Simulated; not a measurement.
# Spin-resolved density of states of Al₄Cr

Al₄Cr in the monoclinic space group Cm, a = 5.157 Å, b = 17.413 Å, c = 5.111 Å and β = 100.4°. Computed with r²SCAN (a plane-wave cutoff of 500 eV and 6 × 6 × 6 k-points); the density of states was taken on 10 × 10 × 10 k-points. Moments: Cr 1.6 and −1.3 μB, where a minus sign marks those against the net moment; whether another order lies lower isn't shown here.

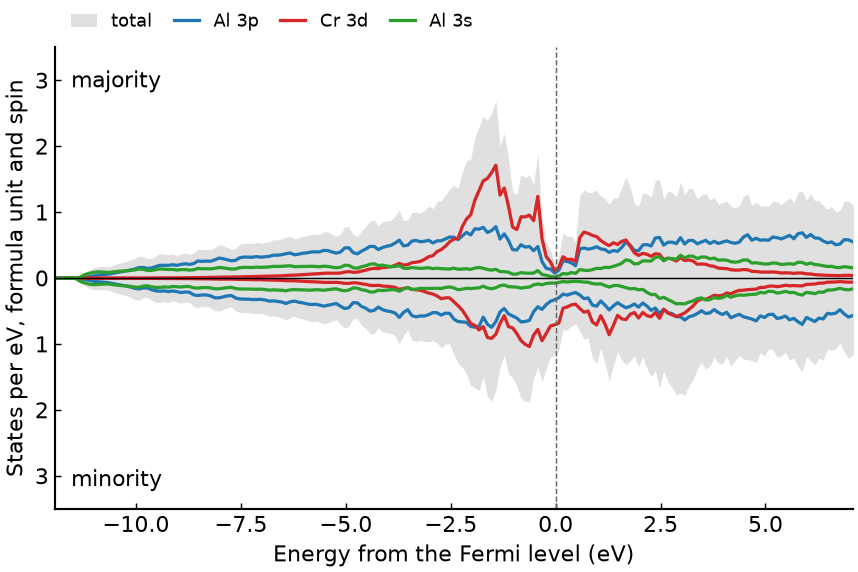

Filled majority states outnumber filled minority ones by 0.51 per formula unit: that is the net spin moment in μB. At the Fermi level the two spins have 0.25 (majority) and 1.1 (minority) states per eV and formula unit. Minority states prevail there. r²SCAN tends to exaggerate moments in metals, and gives one to some in which none is measured.

Measured cost: 11 min on 4 threads of Arm Neoverse V2, shared host (SCF, bands and DOS, r2SCAN, spin-polarised, Al4Cr, 15 atoms, k-mesh 6×6×6, cutoff 500 eV, dense mesh 10×10×10).
